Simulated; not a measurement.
## Run report: CH3AlFNO, molecular dynamics

CH3AlFNO, SMILES N=[C](O)[AlH][F], computed with RKS BLYP/def2-SVP.

The geometry comes from this level: PBE0-D4/def2-TZVP. Figures and captions count atoms from 1; the log counts them from 0 in places.

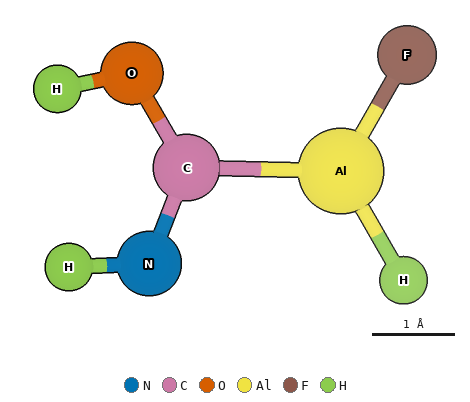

**Figure 1.** The structure as given in the input (ball-and-stick view, seen at a tilt). Sticks mark near contacts.

Input:
```yaml
crystal:
  periodic: [false, false, false]
  atoms:
    - {symbol: N, position_ang: [-1.277573, -0.609165, 0.194501]}
    - {symbol: C, position_ang: [-0.280571, 0.176945, 0.204270]}
    - {symbol: O, position_ang: [-0.202913, 1.380077, 0.810214]}
    - {symbol: Al, position_ang: [1.223056, -0.590878, -0.807641]}
    - {symbol: F, position_ang: [2.643537, 0.241659, -0.880125]}
    - {symbol: H, position_ang: [-2.094720, -0.264505, 0.711624]}
    - {symbol: H, position_ang: [-1.040071, 1.577750, 1.256987]}
    - {symbol: H, position_ang: [1.121356, -1.968982, -1.545629]}
basis:
  gaussian: {orbitals: def2-SVP}
hamiltonian: {xc: {name: BLYP}}
md: {timestep: 1 fs, n_steps: 50, ensemble: nvt_langevin, temperature: 300, initial_velocities: maxwell_boltzmann, friction: 0.01, seed: 499}
```

Run on 2 threads of AMD EPYC, 23 GiB of memory available, shared host.

Launch command:
```bash
dft run in.yaml --threads 2 --pin off --events-out ev --progress --plain --max-ram 4352MiB
```

Output:
```
Functional definition: BLYP
  name "BLYP"
  cite "Becke, Phys. Rev. A 38, 3098 (1988) doi:10.1103/PhysRevA.38.3098"
  cite "Lee, Yang & Parr, Phys. Rev. B 37, 785 (1988) doi:10.1103/PhysRevB.37.785"
  parameter beta = 0.0042
  parameter a = 0.04918
  parameter b = 0.132
  parameter c = 0.2533
  parameter d = 0.349
  exchange = b88_x(beta = beta)
  correlation = lyp_c(a = a, b = b, c = c, d = d)
988 factors; their error is unknown
mean field evaluation 1: about -13918.2861 eV, gradient 7.3e1 eV
mean field evaluation 2: about -13872.9544 eV, gradient 1.5e2 eV
mean field evaluation 4: about -13928.0394 eV, gradient 2.3e1 eV
mean field evaluation 8: about -13929.0375 eV, gradient 1.6e-1 eV
mean field evaluation 16: about -13928.9813 eV, gradient 3.7e-4 eV
mean field -13928.98125540 eV, -511.8806197332 hartree, gradient 1.9e-5 eV, S^2 0.000000; 0 other end points of the search recorded, 0 dependent functions left out
the calculation of the forces begins
reference -13928.98159070 eV, -511.8806320555 hartree; 23, 23 occupied and 66, 66 virtual orbitals, 988 factors
md step     0: t =     0.00 fs  T =   262.5 K  F+E_penalty+E_count = -13928.98125540 eV  E_kin = 0.271446 eV  (29 SCF iters)
these checks for a lower state are left out or cut short: starts, cluster_reference, orbital_swaps, neighbouring_geometries, increment
988 factors; their error is unknown
mean field -13928.94541455 eV, -511.8793026064 hartree, gradient 2.1e-5 eV, S^2 0.000000; 0 other end points of the search recorded, 0 dependent functions left out
the calculation of the forces begins
reference -13928.94574842 eV, -511.8793148759 hartree; 23, 23 occupied and 66, 66 virtual orbitals, 988 factors
md step     1: t =     1.00 fs  T =   226.1 K  F+E_penalty+E_count = -13928.94541455 eV  E_kin = 0.233825 eV  (32 SCF iters)
[... from here on the SCF iterations and repeated set-up lines of each step are left out, up to the last step ...]
md step     2: t =     2.00 fs  T =   203.7 K  F+E_penalty+E_count = -13928.92434544 eV  E_kin = 0.210634 eV  (33 SCF iters)
md step     3: t =     3.00 fs  T =   197.7 K  F+E_penalty+E_count = -13928.93268796 eV  E_kin = 0.204475 eV  (32 SCF iters)
md step     4: t =     4.00 fs  T =   181.6 K  F+E_penalty+E_count = -13928.93523890 eV  E_kin = 0.187800 eV  (32 SCF iters)
md step     5: t =     5.00 fs  T =   155.0 K  F+E_penalty+E_count = -13928.91825090 eV  E_kin = 0.160245 eV  (32 SCF iters)
md step     6: t =     6.00 fs  T =   147.3 K  F+E_penalty+E_count = -13928.90069713 eV  E_kin = 0.152297 eV  (32 SCF iters)
md step     7: t =     7.00 fs  T =   137.0 K  F+E_penalty+E_count = -13928.89564401 eV  E_kin = 0.141707 eV  (32 SCF iters)
md step     8: t =     8.00 fs  T =   138.1 K  F+E_penalty+E_count = -13928.90030371 eV  E_kin = 0.142771 eV  (33 SCF iters)
md step     9: t =     9.00 fs  T =   145.7 K  F+E_penalty+E_count = -13928.90660096 eV  E_kin = 0.150715 eV  (33 SCF iters)
md step    10: t =    10.00 fs  T =   131.4 K  F+E_penalty+E_count = -13928.89715610 eV  E_kin = 0.135926 eV  (32 SCF iters)
md step    11: t =    11.00 fs  T =   129.7 K  F+E_penalty+E_count = -13928.88405540 eV  E_kin = 0.134133 eV  (33 SCF iters)
md step    12: t =    12.00 fs  T =   126.0 K  F+E_penalty+E_count = -13928.89301497 eV  E_kin = 0.130330 eV  (33 SCF iters)
md step    13: t =    13.00 fs  T =   141.7 K  F+E_penalty+E_count = -13928.90784562 eV  E_kin = 0.146521 eV  (33 SCF iters)
md step    14: t =    14.00 fs  T =   147.6 K  F+E_penalty+E_count = -13928.90859369 eV  E_kin = 0.152583 eV  (33 SCF iters)
md step    15: t =    15.00 fs  T =   149.7 K  F+E_penalty+E_count = -13928.89982206 eV  E_kin = 0.154806 eV  (33 SCF iters)
md step    16: t =    16.00 fs  T =   149.9 K  F+E_penalty+E_count = -13928.90254524 eV  E_kin = 0.155034 eV  (33 SCF iters)
md step    17: t =    17.00 fs  T =   162.2 K  F+E_penalty+E_count = -13928.92351475 eV  E_kin = 0.167686 eV  (30 SCF iters)
md step    18: t =    18.00 fs  T =   194.5 K  F+E_penalty+E_count = -13928.94582751 eV  E_kin = 0.201155 eV  (33 SCF iters)
md step    19: t =    19.00 fs  T =   205.6 K  F+E_penalty+E_count = -13928.94456152 eV  E_kin = 0.212582 eV  (33 SCF iters)
md step    20: t =    20.00 fs  T =   209.1 K  F+E_penalty+E_count = -13928.91647027 eV  E_kin = 0.216274 eV  (33 SCF iters)
md step    21: t =    21.00 fs  T =   200.7 K  F+E_penalty+E_count = -13928.90602070 eV  E_kin = 0.207526 eV  (33 SCF iters)
md step    22: t =    22.00 fs  T =   261.0 K  F+E_penalty+E_count = -13928.92816176 eV  E_kin = 0.269916 eV  (33 SCF iters)
md step    23: t =    23.00 fs  T =   271.5 K  F+E_penalty+E_count = -13928.92505428 eV  E_kin = 0.280786 eV  (33 SCF iters)
md step    24: t =    24.00 fs  T =   238.2 K  F+E_penalty+E_count = -13928.88269208 eV  E_kin = 0.246337 eV  (33 SCF iters)
md step    25: t =    25.00 fs  T =   216.2 K  F+E_penalty+E_count = -13928.84909356 eV  E_kin = 0.223559 eV  (33 SCF iters)
md step    26: t =    26.00 fs  T =   216.3 K  F+E_penalty+E_count = -13928.85798837 eV  E_kin = 0.223666 eV  (33 SCF iters)
md step    27: t =    27.00 fs  T =   226.0 K  F+E_penalty+E_count = -13928.88827949 eV  E_kin = 0.233710 eV  (33 SCF iters)
md step    28: t =    28.00 fs  T =   255.8 K  F+E_penalty+E_count = -13928.90463251 eV  E_kin = 0.264471 eV  (32 SCF iters)
md step    29: t =    29.00 fs  T =   221.3 K  F+E_penalty+E_count = -13928.87292662 eV  E_kin = 0.228834 eV  (32 SCF iters)
md step    30: t =    30.00 fs  T =   180.1 K  F+E_penalty+E_count = -13928.81657436 eV  E_kin = 0.186240 eV  (33 SCF iters)
md step    31: t =    31.00 fs  T =   148.3 K  F+E_penalty+E_count = -13928.79906284 eV  E_kin = 0.153398 eV  (34 SCF iters)
md step    32: t =    32.00 fs  T =   171.3 K  F+E_penalty+E_count = -13928.82529503 eV  E_kin = 0.177184 eV  (34 SCF iters)
md step    33: t =    33.00 fs  T =   168.2 K  F+E_penalty+E_count = -13928.82528387 eV  E_kin = 0.173906 eV  (34 SCF iters)
md step    34: t =    34.00 fs  T =   156.7 K  F+E_penalty+E_count = -13928.79325306 eV  E_kin = 0.162088 eV  (34 SCF iters)
md step    35: t =    35.00 fs  T =   137.6 K  F+E_penalty+E_count = -13928.77237966 eV  E_kin = 0.142273 eV  (34 SCF iters)
md step    36: t =    36.00 fs  T =   142.7 K  F+E_penalty+E_count = -13928.79375906 eV  E_kin = 0.147585 eV  (30 SCF iters)
md step    37: t =    37.00 fs  T =   196.4 K  F+E_penalty+E_count = -13928.84503074 eV  E_kin = 0.203116 eV  (34 SCF iters)
md step    38: t =    38.00 fs  T =   231.9 K  F+E_penalty+E_count = -13928.86811939 eV  E_kin = 0.239833 eV  (33 SCF iters)
md step    39: t =    39.00 fs  T =   193.7 K  F+E_penalty+E_count = -13928.82487342 eV  E_kin = 0.200323 eV  (33 SCF iters)
md step    40: t =    40.00 fs  T =   165.1 K  F+E_penalty+E_count = -13928.77839557 eV  E_kin = 0.170739 eV  (33 SCF iters)
md step    41: t =    41.00 fs  T =   183.1 K  F+E_penalty+E_count = -13928.80228490 eV  E_kin = 0.189319 eV  (33 SCF iters)
md step    42: t =    42.00 fs  T =   221.5 K  F+E_penalty+E_count = -13928.84465047 eV  E_kin = 0.229005 eV  (32 SCF iters)
md step    43: t =    43.00 fs  T =   193.3 K  F+E_penalty+E_count = -13928.83749174 eV  E_kin = 0.199879 eV  (31 SCF iters)
md step    44: t =    44.00 fs  T =   179.5 K  F+E_penalty+E_count = -13928.80480300 eV  E_kin = 0.185604 eV  (32 SCF iters)
md step    45: t =    45.00 fs  T =   165.6 K  F+E_penalty+E_count = -13928.79736658 eV  E_kin = 0.171283 eV  (32 SCF iters)
md step    46: t =    46.00 fs  T =   215.6 K  F+E_penalty+E_count = -13928.83963229 eV  E_kin = 0.222918 eV  (32 SCF iters)
md step    47: t =    47.00 fs  T =   255.0 K  F+E_penalty+E_count = -13928.90071548 eV  E_kin = 0.263646 eV  (32 SCF iters)
md step    48: t =    48.00 fs  T =   274.7 K  F+E_penalty+E_count = -13928.91495629 eV  E_kin = 0.284073 eV  (31 SCF iters)
md step    49: t =    49.00 fs  T =   238.3 K  F+E_penalty+E_count = -13928.87637239 eV  E_kin = 0.246372 eV  (32 SCF iters)
these checks for a lower state are left out or cut short: starts, cluster_reference, orbital_swaps, neighbouring_geometries, increment
988 factors; their error is unknown
mean field -13928.85753941 eV, -511.8760732547 hartree, gradient 2.4e-5 eV, S^2 0.000000; 0 other end points of the search recorded, 0 dependent functions left out
the calculation of the forces begins
reference -13928.85787536 eV, -511.8760856005 hartree; 23, 23 occupied and 66, 66 virtual orbitals, 988 factors
988 factors; their error is unknown
mean field evaluation 416: about -13928.4030 eV, gradient 1.5e1 eV
mean field -13928.85753941 eV, -511.8760732547 hartree, gradient 2.5e-5 eV, S^2 0.000000; 1 other end points of the search recorded, 0 dependent functions left out
the calculation of the forces begins
reference -13928.85787536 eV, -511.8760856005 hartree; 23, 23 occupied and 66, 66 virtual orbitals, 988 factors
md step    50: t =    50.00 fs  T =   213.2 K  F+E_penalty+E_count = -13928.85753941 eV  E_kin = 0.220445 eV  (31 SCF iters)
```

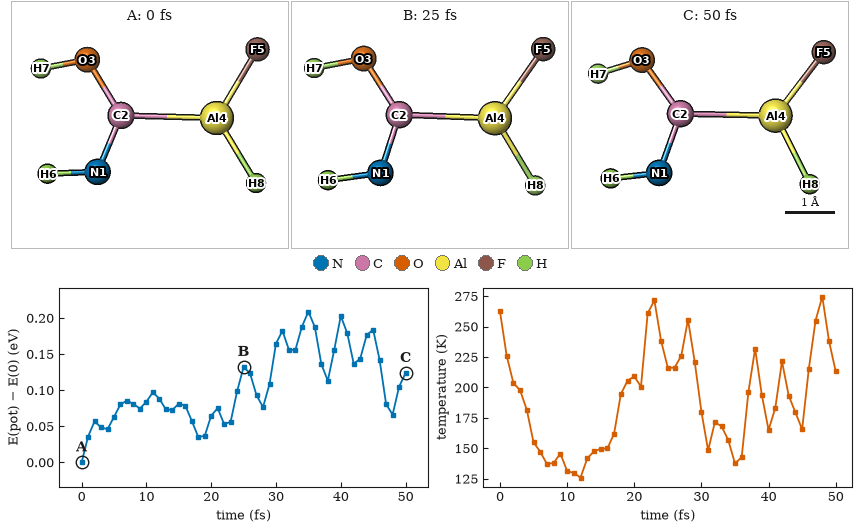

**Figure 2.** Frames of the molecular dynamics (ball-and-stick, seen at a tilt) above the curves, on which the letters mark them. The trajectory kept here has 51 frames over 50 fs. The temperature starts at 262 K, ranges from 126 to 275 K and averages 199 K over the second half. The potential energy ends 0.124 eV above its first value. After an unweighted best fit of the last frame on the first, the root-mean-square displacement is 0.12 Å.

```
Total energy: -13928.85787536 eV, -511.8760856005 hartree
Atom 0 at    -1.265181    -0.599231     0.314362 Å, force     2.186639    -0.114016    -0.971209 eV/Å
Atom 1 at    -0.240950     0.210648     0.315363 Å, force    -1.351110     0.039740     0.201897 eV/Å
Atom 2 at    -0.209523     1.460939     0.891051 Å, force     1.734902    -0.498607    -0.765541 eV/Å
Atom 3 at     1.149983    -0.524115    -0.849591 Å, force    -0.957487    -1.190511     0.199010 eV/Å
Atom 4 at     2.673242     0.053362    -1.016157 Å, force     1.174674     0.693106    -0.127471 eV/Å
Atom 5 at    -2.083720    -0.258635     0.781599 Å, force    -1.280400     0.610776     0.895439 eV/Å
Atom 6 at    -1.078888     1.682945     1.204617 Å, force    -1.546855     0.354740     0.696803 eV/Å
Atom 7 at     0.846577    -1.914282    -1.540200 Å, force     0.039636     0.104771    -0.128929 eV/Å
Dipole moment:    -0.481331     0.328177     0.203789 e Å
```

Trajectory as extended XYZ (Å, eV, eV/Å), 12 of the 51 frames kept, from step=0 to step=50:
```
8
Properties=species:S:1:pos:R:3:forces:R:3 step=0 time_fs=0.0 energy=-13928.98126 temperature=262.5
N    -1.2776   -0.6092    0.1945   -0.5664  -1.1590  -0.3826
C    -0.2806    0.1769    0.2043    0.7185   0.1966  -0.1905
O    -0.2029    1.3801    0.8102    0.8710   0.6243  -0.0260
Al    1.2231   -0.5909   -0.8076   -0.7062  -0.3984   0.0404
F     2.6435    0.2417   -0.8801    0.9221   0.4803  -0.0791
H    -2.0947   -0.2645    0.7116   -0.5444   0.2212   0.3402
H    -1.0401    1.5777    1.2570   -0.7125   0.1658   0.3787
H     1.1214   -1.9690   -1.5456    0.0179  -0.1308  -0.0810
8
Properties=species:S:1:pos:R:3:forces:R:3 step=5 time_fs=5.0 energy=-13928.91825 temperature=155.0
N    -1.2603   -0.6146    0.2094   -1.4654  -0.4407   0.1252
C    -0.2680    0.1810    0.2113    0.7216   0.4339   0.1237
O    -0.1962    1.3910    0.8225   -0.9924   0.5635   0.6716
Al    1.2207   -0.5812   -0.8164   -1.2497  -0.3648   0.1517
F     2.6414    0.2238   -0.8922    1.3253   0.5646  -0.1347
H    -2.1055   -0.2088    0.7109    0.4350  -0.3233  -0.1783
H    -1.0869    1.5459    1.2900    1.0153  -0.0463  -0.4825
H     0.9083   -1.8943   -1.5742    0.2103  -0.3870  -0.2766
8
Properties=species:S:1:pos:R:3:forces:R:3 step=9 time_fs=9.0 energy=-13928.90660 temperature=145.7
N    -1.2590   -0.6230    0.2236    0.6492  -0.1513  -0.5518
C    -0.2569    0.1907    0.2230    0.0544  -0.3659   0.0391
O    -0.2052    1.4033    0.8288   -0.1540   0.2982   0.1878
Al    1.2160   -0.5786   -0.8179   -1.2328  -0.5424  -0.1063
F     2.6524    0.2150   -0.9003    1.0753   0.3422  -0.1386
H    -2.0676   -0.2088    0.6875   -0.8884   0.1872   0.5774
H    -1.0719    1.5205    1.2890    0.0612   0.2517   0.0626
H     0.7775   -1.8707   -1.6191    0.4351  -0.0198  -0.0703
8
Properties=species:S:1:pos:R:3:forces:R:3 step=14 time_fs=14.0 energy=-13928.90859 temperature=147.6
N    -1.2502   -0.6365    0.2385   -0.8111   0.7830   0.4322
C    -0.2576    0.1957    0.2414   -0.2446  -0.3708   0.1157
O    -0.2150    1.4140    0.8355   -0.5469   0.2832   0.4733
Al    1.1973   -0.5831   -0.8171   -0.4061  -0.1609  -0.3511
F     2.6745    0.2034   -0.9151    0.1499  -0.1617  -0.0521
H    -2.1120   -0.2062    0.7313    0.8341  -0.5891  -0.3812
H    -1.0759    1.5299    1.3366    0.5207   0.0954  -0.3021
H     0.7181   -1.8411   -1.6780    0.5041   0.1209   0.0652
8
Properties=species:S:1:pos:R:3:forces:R:3 step=18 time_fs=18.0 energy=-13928.94583 temperature=194.5
N    -1.2429   -0.6405    0.2465    0.1879  -0.2177  -0.2556
C    -0.2651    0.1921    0.2601    0.3529   0.2145   0.0469
O    -0.2182    1.4252    0.8469   -0.6719   0.0281   0.4553
Al    1.1805   -0.5829   -0.8202    0.3588   0.4153  -0.2931
F     2.6939    0.1925   -0.9297   -0.4935  -0.4478   0.0379
H    -2.0733   -0.2719    0.7217   -0.6907   0.1121   0.4327
H    -1.0742    1.5672    1.3559    0.6147  -0.0222  -0.4013
H     0.7466   -1.8003   -1.7248    0.3418  -0.0823  -0.0229
8
Properties=species:S:1:pos:R:3:forces:R:3 step=23 time_fs=23.0 energy=-13928.92505 temperature=271.5
N    -1.2331   -0.6421    0.2498   -1.9867  -0.5686   0.5641
C    -0.2762    0.1851    0.2873    1.1498   1.4504   0.1217
O    -0.2155    1.4425    0.8653   -0.1030  -0.5452  -0.0341
Al    1.1597   -0.5736   -0.8205    1.0686   0.3237  -0.6835
F     2.7149    0.1727   -0.9548   -1.0557  -0.5600   0.1983
H    -2.1256   -0.3256    0.7493    0.7349  -0.2479  -0.3537
H    -1.0445    1.6189    1.3754    0.0226  -0.0591  -0.1135
H     0.8510   -1.7949   -1.8166    0.1695   0.2068   0.3006
8
Properties=species:S:1:pos:R:3:forces:R:3 step=27 time_fs=27.0 energy=-13928.88828 temperature=226.0
N    -1.2450   -0.6560    0.2474   -0.5066   0.1798   0.5454
C    -0.2766    0.1903    0.3073    0.1281   0.7086  -0.0615
O    -0.2074    1.4519    0.8783   -1.2353  -0.4693   0.6073
Al    1.1473   -0.5662   -0.8201    1.4291   0.2473  -0.7957
F     2.7227    0.1493   -0.9740   -1.1920  -0.4366   0.3276
H    -2.1262   -0.3802    0.7611    0.3851  -0.0280  -0.2159
H    -1.0637    1.6641    1.3993    1.1047  -0.4087  -0.7893
H     0.9856   -1.7889   -1.8526   -0.1131   0.2067   0.3823
8
Properties=species:S:1:pos:R:3:forces:R:3 step=32 time_fs=32.0 energy=-13928.82530 temperature=171.3
N    -1.2638   -0.6748    0.2533    1.4951   1.5537   0.4749
C    -0.2739    0.2074    0.3333   -0.9774  -0.9933  -0.6763
O    -0.2006    1.4579    0.8941    0.7287  -0.8057  -0.4913
Al    1.1389   -0.5555   -0.8267    1.3808   0.4092  -0.2815
F     2.7215    0.1178   -0.9870   -0.9931  -0.1194   0.3764
H    -2.1189   -0.3867    0.7680   -0.2251   0.0763   0.0826
H    -1.0107    1.7115    1.3509   -0.9877   0.0945   0.4648
H     1.1213   -1.7782   -1.8110   -0.4213  -0.2152   0.0504
8
Properties=species:S:1:pos:R:3:forces:R:3 step=36 time_fs=36.0 energy=-13928.79376 temperature=142.7
N    -1.2570   -0.6739    0.2620   -0.2897   1.7722   1.1687
C    -0.2847    0.2071    0.3492   -0.2059  -0.7924  -0.8855
O    -0.1869    1.4539    0.9024   -1.5275   0.0338   0.6226
Al    1.1376   -0.5414   -0.8354    0.8883  -0.0210  -0.0575
F     2.7106    0.0961   -0.9868   -0.5305   0.1736   0.2857
H    -2.1507   -0.3456    0.7862    0.9555  -0.4296  -0.5915
H    -1.0658    1.7627    1.3365    1.1667  -0.6508  -0.6076
H     1.1391   -1.8213   -1.7598   -0.4568  -0.0858   0.0651
8
Properties=species:S:1:pos:R:3:forces:R:3 step=41 time_fs=41.0 energy=-13928.80228 temperature=183.1
N    -1.2505   -0.6417    0.2822    0.2352  -0.6584  -0.4404
C    -0.3005    0.1956    0.3495    2.2097   0.7384  -0.9737
O    -0.1834    1.4551    0.9027    0.6598  -0.8862  -0.5530
Al    1.1454   -0.5262   -0.8448   -0.2289  -0.8166   0.1406
F     2.6898    0.0758   -0.9900    0.4523   0.5518   0.0826
H    -2.0872   -0.3338    0.7317   -1.7618   0.3980   0.9505
H    -1.0278    1.7522    1.2450   -1.2481   0.3827   0.6293
H     1.0726   -1.8945   -1.6854   -0.3182   0.2904   0.1642
8
Properties=species:S:1:pos:R:3:forces:R:3 step=45 time_fs=45.0 energy=-13928.79737 temperature=165.6
N    -1.2433   -0.6197    0.2984   -2.7550  -0.6514   0.5104
C    -0.2866    0.1937    0.3380    1.8999   1.7132  -0.2745
O    -0.1869    1.4588    0.8973   -1.9660   0.0457   0.3888
Al    1.1503   -0.5200   -0.8515   -0.9218  -1.1073   0.2880
F     2.6771    0.0633   -0.9998    1.0887   0.7580  -0.0404
H    -2.1634   -0.2882    0.7646    1.1148  -0.3521  -0.3725
H    -1.1233    1.7543    1.2466    1.7098  -0.6316  -0.5237
H     0.9829   -1.9073   -1.6215   -0.1703   0.2256   0.0239
8
Properties=species:S:1:pos:R:3:forces:R:3 step=50 time_fs=50.0 energy=-13928.85754 temperature=213.2
N    -1.2652   -0.5992    0.3144    2.1866  -0.1140  -0.9712
C    -0.2409    0.2106    0.3154   -1.3511   0.0397   0.2019
O    -0.2095    1.4609    0.8911    1.7349  -0.4986  -0.7655
Al    1.1500   -0.5241   -0.8496   -0.9575  -1.1905   0.1990
F     2.6732    0.0534   -1.0162    1.1747   0.6931  -0.1275
H    -2.0837   -0.2586    0.7816   -1.2804   0.6108   0.8954
H    -1.0789    1.6829    1.2046   -1.5469   0.3547   0.6968
H     0.8466   -1.9143   -1.5402    0.0396   0.1048  -0.1289
```

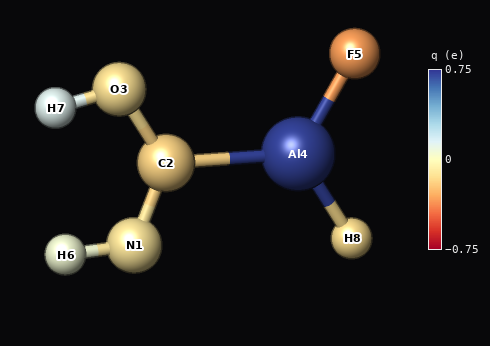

**Figure 3.** Mulliken charges, as the colour of each atom (ball-and-stick view, seen at a tilt; atoms are numbered from 1 in the order of the input). By element: N −0.11, C −0.18, O −0.13, Al +0.71, F −0.33 and H −0.15 to +0.13 e.

Key numbers:

| quantity | value |
| --- | --- |
| outcome | finished |
| mean temperature over the second half | 199 K |
| trajectory | 50 steps, 50 fs |
| ensemble | nvt_langevin |
| temperature in the input | 300 K |
| time step | 1 fs |
| potential energy (last step) | −13928.8579 eV |
| SCF solution under orbital rotations (last step) | stable |
| largest force (length of the vector) (last step) | 2.395 eV/Å |
| dipole moment (last step) | 2.96 D |
| wall time | 54 s (CPU time 1.7 min) |
| peak memory | 0.14 GiB |

Remarks:

So short a trajectory is not equilibrated. The logged temperature at the start can lie below the typed one, since it is counted over all degrees of freedom. The temperature stays far from the 300 K of the thermostat over the second half: the run isn't equilibrated.
